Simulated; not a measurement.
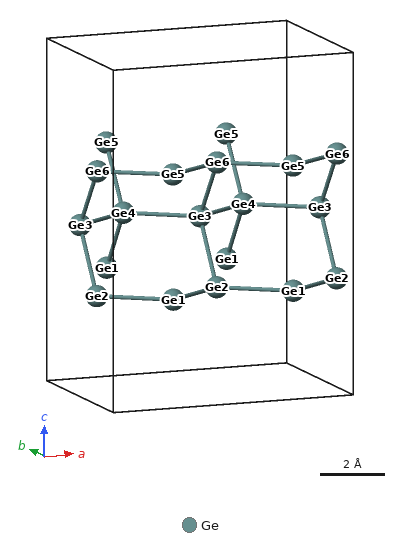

Fig. 1: The input geometry (ball-and-stick view of the 2 × 1 repeat of the cell, with the vacuum cut short, seen slightly off an axis; atoms are numbered from 1 in the order of the input). Near neighbours in the crystal (not all of them lie inside the picture): Ge has 3 Ge at 2.45 to 2.49 Å; Ge has 4 Ge at 2.49 Å.

Single-point calculation, with input and output: Ge

- system: Ge (slab, 6 atoms in the cell)
- method: DFT, PBE, plane waves, PAW, no spin polarisation (unnamed code)

The structure derives from an entry of the Crystallography Open Database. Figures and captions count atoms from 1; the log counts them from 0 in places.

**The program's output**
```
Warning: [file] the checks of this Ge dataset prove no rule for summing its radial tables, as where they were carried onto another mesh than they were made on, and Gregory's rule is taken, under which a leading mesh point left out moves its sums only by what lay on the interval it spanned. That does not make them correct, and they differ from Quantum ESPRESSO's on this file; a re-export a fraction of a mesh step off can move them. hamiltonian.pseudopotentials.radial_quadrature: simpson_from_first_knot sums it by `pw.x`'s rule; on a PAW file no value gives `pw.x`'s numbers. What more to know: hamiltonian.pseudopotentials.radial_quadrature, in the input reference
Engine: dft, x86_64-unknown-linux-gnu
Pseudopotentials: kind: paw
Pseudopotential: Ge, paw, valence charge 14, recommended cutoff 1080 eV (normal), Ge.paw
Functional definition: PBE
  parameter kappa = 0.804
  parameter beta = 0.06672455060314922
  exchange = pbe_x(kappa = kappa, mu = beta*pi^2/3)
  correlation = pbe_c(beta = beta)
Crystal: 6 atoms, lattice volume = 458.292 Å³
Basis set: ecut = 1080 eV, 36883 PW (Γ), exchange–correlation on 90×128×432 points (8 copies of the dense FFT grid, shifted against one another)
Bands: 51, of which v1, the nominal top of the filled ones, is band 42 counted from 1 (41 counted from 0)
Symmetry: 4 space group operations
Space group: Pma2 (ITA 28), of the structure as read, at distance tolerance 7.7e-5 Å
k-points: 12 of 35
Non-local potential: Ge, projectors of the file, l = 0: 2, l = 1: 2, l = 2: 2
PAW form: soft (Blöchl's): semilocal exchange-correlation on the pseudo side does not see the compensation charge
PAW one-centre angular grid: Ge, 590 points (default); XC on 64 Gauss nodes
Initial density: superposition of atomic densities (neutral atoms: chi_scale 0, normalization atom)
Initial wavefunctions: pseudopotential atomic-orbital guess
Functional: x = pbe(κ = 0.804, μ = 0.2195149727645171), c = pbe(β = 0.06672455060314922)
iter 1 solved again at ethr=1.95e-3 eV; its pass at ethr=3.10e-3 eV (dr2=1.64e0 eV) is discarded
SCF iter   1: F=—  HF=-25756.168910 eV  |F-HF|=—  |Δ(HF+E_count)|=         —  Δρ=1.54e-2  dr2=1.65e0  ethr=1.95e-3  p=-0.000 e·Å  D=-1.63e-7 V/Å  ΔV_dip=0.00 eV  dr2_dipole=1.44e-5  V_vac-E_F(+/−)=5.60/5.60 eV  ⟨swp⟩=1.0  Hψ=4559  notcnv=0
efield: sawtooth ramp at fractional position 0.7879 (placed from the atoms, in the widest stretch of the axis that holds none; the zero of the levels goes with the place), width 0.0400; the density the first Hamiltonian is built on has a dipole p = -0.000 e·Å; the dipole correction subtracts the counter field D = -1.63e-7 V/Å, which shifts the + side's vacuum level by +0.00 eV against the − side's; the planar-averaged density in the ramp window peaks in size at 7.6e-7 e/Å³
preconditioner: auto → LDOS  [metal: Δε(μ)=0.028 eV  Ē_g=21.922 eV  σ=0.100 eV  W_gap=0.23  n_scr=72 (ndim 8)  ℏωp=15.9 eV  f_vac=0.612  D(μ)=6.84/eV (n_scr^D=30)  β→1.0]
SCF iter   2: F=—  HF=-25755.818544 eV  |F-HF|=—  |Δ(HF+E_count)|=   3.50e-1  S|Δr|=    0.00e0  Δρ=4.02e-3  dr2=1.92e-1  ethr=1.95e-3  p=-0.004 e·Å  D=-1.53e-3 V/Å  ΔV_dip=0.03 eV  dr2_dipole=5.62e-4  V_vac-E_F(+/−)=5.03/5.00 eV  ⟨swp⟩=4.7  Hψ=1074  notcnv=0  defer=2
SCF iter   3: F=—  HF=-25755.824002 eV  |F-HF|=—  |Δ(HF+E_count)|=   5.46e-3  S|Δr|=    0.00e0  Δρ=1.99e-3  dr2=5.09e-2  ethr=2.28e-4  p=-0.001 e·Å  D=-5.75e-4 V/Å  ΔV_dip=0.01 eV  dr2_dipole=9.09e-4  V_vac-E_F(+/−)=4.76/4.75 eV  ⟨swp⟩=3.6  Hψ=1117  notcnv=0  defer=26
SCF iter   4: F=—  HF=-25755.806233 eV  |F-HF|=—  |Δ(HF+E_count)|=   1.78e-2  S|Δr|=    0.00e0  Δρ=7.06e-4  dr2=6.92e-3  ethr=6.06e-5  p=0.001 e·Å  D=2.48e-4 V/Å  ΔV_dip=-0.00 eV  dr2_dipole=8.96e-6  V_vac-E_F(+/−)=4.68/4.68 eV  ⟨swp⟩=3.0  Hψ=1215  notcnv=0  defer=34
SCF iter   5: F=—  HF=-25755.804377 eV  |F-HF|=—  |Δ(HF+E_count)|=   1.86e-3  S|Δr|=    0.00e0  Δρ=3.49e-4  dr2=9.83e-4  ethr=8.23e-6  p=0.002 e·Å  D=7.65e-4 V/Å  ΔV_dip=-0.01 eV  dr2_dipole=4.43e-6  V_vac-E_F(+/−)=4.59/4.60 eV  ⟨swp⟩=2.2  Hψ=1096  notcnv=0  defer=36
SCF iter   6: F=—  HF=-25755.803950 eV  |F-HF|=—  |Δ(HF+E_count)|=   4.27e-4  S|Δr|=    0.00e0  Δρ=8.62e-5  dr2=6.38e-5  ethr=1.17e-6  p=0.003 e·Å  D=1.21e-3 V/Å  ΔV_dip=-0.02 eV  dr2_dipole=1.43e-6  V_vac-E_F(+/−)=4.54/4.56 eV  ⟨swp⟩=2.7  Hψ=1097  notcnv=0  defer=36
SCF iter   7: F=—  HF=-25755.803965 eV  |F-HF|=—  |Δ(HF+E_count)|=   1.53e-5  S|Δr|=    0.00e0  Δρ=2.60e-5  dr2=9.19e-6  ethr=7.59e-8  p=0.004 e·Å  D=1.48e-3 V/Å  ΔV_dip=-0.03 eV  dr2_dipole=9.38e-7  V_vac-E_F(+/−)=4.52/4.55 eV  ⟨swp⟩=3.5  Hψ=1222  notcnv=0  defer=36
SCF iter   8: F=—  HF=-25755.804107 eV  |F-HF|=—  |Δ(HF+E_count)|=   1.42e-4  S|Δr|=    0.00e0  Δρ=8.08e-6  dr2=7.31e-7  ethr=1.09e-8  p=0.004 e·Å  D=1.55e-3 V/Å  ΔV_dip=-0.03 eV  dr2_dipole=1.46e-8  V_vac-E_F(+/−)=4.52/4.55 eV  ⟨swp⟩=2.0  Hψ=1046  notcnv=0  defer=36
SCF iter   9: F=—  HF=-25755.804107 eV  |F-HF|=—  |Δ(HF+E_count)|=   1.03e-8  S|Δr|=    0.00e0  Δρ=3.61e-6  dr2=6.47e-8  ethr=8.70e-10  p=0.004 e·Å  D=1.57e-3 V/Å  ΔV_dip=-0.03 eV  dr2_dipole=2.28e-9  V_vac-E_F(+/−)=4.52/4.55 eV  ⟨swp⟩=2.0  Hψ=1032  notcnv=0  defer=36
SCF iter  10: F=—  HF=-25755.804107 eV  |F-HF|=—  |Δ(HF+E_count)|=   5.61e-8  S|Δr|=    0.00e0  Δρ=1.12e-6  dr2=2.16e-8  ethr=1.19e-11  p=0.004 e·Å  D=1.59e-3 V/Å  ΔV_dip=-0.03 eV  dr2_dipole=6.34e-10  V_vac-E_F(+/−)=4.52/4.55 eV  ⟨swp⟩=17.7  Hψ=4088  notcnv=0
SCF iter  11: F=-25755.804107 eV  HF=-25755.804107 eV  |F-HF|=7.28e-11  |Δ(HF+E_count)|=   2.30e-9  S|Δr|=    0.00e0  Δρ=3.50e-7  dr2=1.21e-9  ethr=1.19e-11  p=0.004 e·Å  D=1.60e-3 V/Å  ΔV_dip=-0.03 eV  dr2_dipole=2.08e-10  V_vac-E_F(+/−)=4.52/4.55 eV  ⟨swp⟩=6.2  Hψ=2481  notcnv=0
SCF 1 converged in 11 iterations: F = -25755.804107 eV  dr2 = 1.21e-9
  greatest PAW one-centre occupation: 0.996 electrons in one spin orbital (limit 2), on the Ge atom at site 1 (counted from 0), in its partial waves of l = 2
```

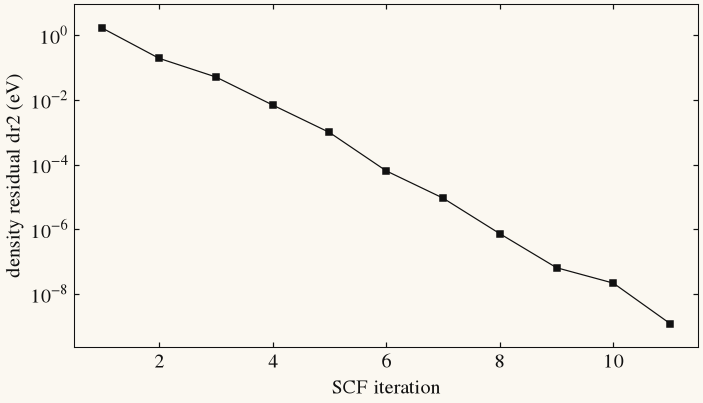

Fig. 2: Convergence of the self-consistent field: density residual dr2 against the SCF iteration. The residual falls at every step.

```
SCF converged after 11 iterations
Stability not checked: this state was not tested for a lower state beside it, because cold or Methfessel-Paxton smearing, or corrected tetrahedra, fill the levels in a way that the test cannot read (fill_not_monotonic; see scf.lower_state_search)
Free energy (F): -25755.804107 eV
Harris-Foulkes:  -25755.804107 eV  (|F-HF|=7.28e-11)
Internal energy: -25755.803512 eV  (E = F + TS)
E sigma→0 (E₀):  -25755.803958 eV
Entropy (-TS):   -0.000596 eV (-0.099 meV/atom)
Fermi energy:    -0.145738 eV
Step filling:    the computed levels leave a gap of 0.0534 eV = 0.5 smearing widths at the electron count; against every level under it full and every level over it empty, smearing changes F+E_penalty+E_count by -0.589 meV and its σ→0 estimate by -0.440 meV
Dipole field:    D = 0.001614 V/Å  (p = 0.004087 e·Å, saw-weighted, corrected)
Work function:   Φ+ = 4.5169 eV   Φ− = 4.5484 eV
Levels:          The Fermi level and band energies are counted from a zero that moves with the ramp; work functions are not
--- Per-component energies (eV) ---
  E_band       = -1593.879763
  E_kinetic    = 1057.215915
  E_local      = -55594.721329  (includes V_loc(G=0)·N_el)
  E_nonlocal   = -1385.637380
  E_hartree    = 25256.209491
  E_xc         = -371.874345
  E_vxc        = -467.814287  (∫ρ·V_xc dr)
  E_paw        = -9145.884104  (= ΣΔE_a)
  E_vpaw       = 4284.658682  (= ΣTr[D̂ρ^β])
  E_aug_tail   = 0.000887  (compensation charges beyond the density's cutoff)
  E_efield     = 0.000003  (sawtooth field / dipole correction)
  E_vefield    = -0.000709  (∫n·V_field dr)
  E_ewald      = 14428.887349
  E_smearing   = -0.000596  (= −TS)
  E_closure    = 0.000000  (closes the sum)
  Σ components = -25755.804107   (vs F -25755.804107, Δ=0.00e0)
--- Forces (eV/Å), atoms counted from 1 ---
  atom   1  Ge     0.00000000     0.39250980    -0.01808162
  atom   2  Ge     0.00000000    -0.39250980    -0.01808162
  atom   3  Ge     0.00000000    -0.01082054     0.00766419
  atom   4  Ge     0.00000000     0.01082054     0.00766419
  atom   5  Ge     0.00000000     0.00331319     0.01041361
  atom   6  Ge     0.00000000    -0.00331319     0.01041361
  max |Σ_I F_I| component: 7.64e-6 eV/Å
--- Band table (eV; the first three rows and the last of 12) ---
  k-point 0: bands = ["-24.7499", "-24.7371", "-24.7296", "-24.6987", "-24.6898", "-24.6567", "-24.6497", "-24.6443", "-24.6311", "-24.5826", "-24.5820", "-24.5739", "-24.5737", "-24.5660", "-24.5305", "-24.5190", "-24.5067", "-24.4999", "-24.4944", "-24.4889", "-24.4758", "-24.4506", "-24.4470", "-24.4457", "-24.4404", "-24.4038", "-24.3904", "-24.3883", "-24.3765", "-24.3247", "-11.7652", "-10.2800", "-8.9896", "-7.8529", "-5.5789", "-3.1906", "-2.9337", "-2.3899", "-2.2938", "-1.2602", "-0.7648", "-0.2672", "0.2734", "1.2539", "1.4580", "1.9735", "2.2011", "3.0363", "3.3631", "4.1047", "4.1449"]
  k-point 1: bands = ["-24.7480", "-24.7348", "-24.7286", "-24.7038", "-24.6865", "-24.6620", "-24.6524", "-24.6479", "-24.6207", "-24.5944", "-24.5823", "-24.5780", "-24.5675", "-24.5592", "-24.5274", "-24.5214", "-24.5126", "-24.5045", "-24.4920", "-24.4762", "-24.4727", "-24.4550", "-24.4469", "-24.4461", "-24.4388", "-24.4054", "-24.3933", "-24.3862", "-24.3776", "-24.3254", "-11.6218", "-10.2484", "-9.6416", "-7.1243", "-5.8915", "-3.5043", "-2.7114", "-2.2516", "-2.0006", "-1.2442", "-0.6028", "-0.5788", "0.4986", "0.9926", "1.3948", "1.6462", "2.0612", "3.1475", "3.7346", "4.2571", "4.3144"]
  k-point 2: bands = ["-24.7449", "-24.7275", "-24.7269", "-24.7156", "-24.6784", "-24.6684", "-24.6598", "-24.6513", "-24.6062", "-24.6048", "-24.5853", "-24.5847", "-24.5557", "-24.5546", "-24.5384", "-24.5174", "-24.5111", "-24.5033", "-24.4966", "-24.4664", "-24.4612", "-24.4608", "-24.4505", "-24.4430", "-24.4392", "-24.4088", "-24.3964", "-24.3846", "-24.3794", "-24.3264", "-11.2000", "-10.5295", "-10.1614", "-6.2834", "-6.1095", "-4.4585", "-1.9538", "-1.8558", "-1.3299", "-1.3204", "-1.1047", "-0.3182", "-0.1824", "0.3715", "1.5993", "1.7664", "2.1944", "3.1147", "4.4216", "4.5165", "4.5332"]
  k-point 11: bands = ["-24.7487", "-24.7477", "-24.7336", "-24.7319", "-24.6549", "-24.6460", "-24.6357", "-24.6300", "-24.6213", "-24.6149", "-24.5810", "-24.5734", "-24.5575", "-24.5457", "-24.5405", "-24.5308", "-24.5219", "-24.5131", "-24.4959", "-24.4842", "-24.4760", "-24.4661", "-24.4572", "-24.4511", "-24.4179", "-24.4113", "-24.3913", "-24.3699", "-24.3521", "-24.3308", "-10.0150", "-9.6953", "-8.7106", "-7.7110", "-7.3359", "-6.9290", "-3.2056", "-3.0039", "-2.5651", "-2.1804", "-1.4051", "-0.5746", "0.1257", "0.5564", "2.2041", "3.0418", "3.3589", "4.1010", "4.4566", "5.0086", "5.1139"]
```

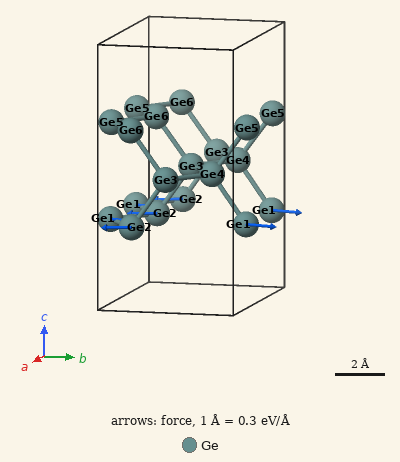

Fig. 3: Forces on the atoms as blue arrows (ball-and-stick view of the 2 × 1 repeat of the cell, with the vacuum cut short, seen slightly off an axis; atoms are numbered from 1 in the order of the input); the smallest are left out. The largest act on Ge1, Ge2 (0.39 eV/Å). The geometry is not a stationary point of this energy.

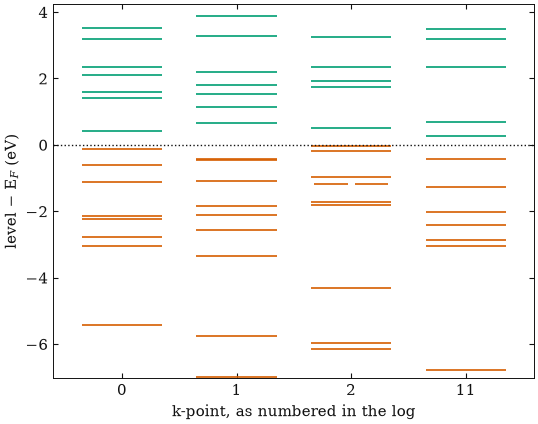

Fig. 4: Kohn–Sham levels near the Fermi level (dotted) at the few k-points that the log prints; levels within 0.02 eV of each other stand side by side. The system is metallic on the full mesh.

This output came from the following input.

**Input**
```yaml
crystal:
  lattice:
    - [4.0740542126, 0.0, 0.0]
    - [0.0, 5.7615827213, 0.0]
    - [0.0, 0.0, 19.5242196736]
  atoms:
    - { symbol: Ge, position: [0.5, 0.0, 0.2048737449] }
    - { symbol: Ge, position: [0.0, 0.25, 0.2048737449] }
    - { symbol: Ge, position: [0.0, 0.5005156572, 0.3087424246] }
    - { symbol: Ge, position: [0.5, 0.7494843428, 0.3087424246] }
    - { symbol: Ge, position: [0.5, 0.0069199665, 0.4109879835] }
    - { symbol: Ge, position: [0.0, 0.2430800335, 0.4109879835] }
kpoints:
  mp_grid: { grid: [7, 5, 1] }
hamiltonian:
  xc: pbe
  pseudopotentials: { kind: paw, source: jth }
scf:
  occupations: { method: methfessel_paxton, width: 0.1 }
  convergence: { dr2_threshold: 1.0e-08 }
output:
  forces: true
  eigenvalues: true
efield:
  axis: 3
  dipole_correction: true
  ramp_width: 0.04
```

Run as:
```bash
dft run input.yaml --threads 4 --pin off --max-ram 12288MiB --backend cpu --events-out ev --progress --plain --runs-dir out
```

**Key numbers**

| quantity | value |
| --- | --- |
| outcome | converged |
| electrons treated | 84 |
| free energy | −25755.8041 eV |
| Fermi energy | −0.146 eV |
| gap on the k-point mesh | none (metallic) |
| largest force (length of the vector) | 0.393 eV/Å |
| hardware | 4 threads of Intel Xeon @ 2.50GHz (Skylake/Cascade Lake), 32 GiB of memory available, shared host |
| wall time | 28 s (CPU time 1.8 min) |
| peak memory | 2.8 GiB |

**Remarks**

Settings chosen away from the usual ones: scf.occupations.method set to methfessel_paxton (from gaussian); hamiltonian.pseudopotentials set to {"kind": "paw", "source": "jth"}; scf.convergence.dr2_threshold set to 1e-08; basis.ecutwfc removed.
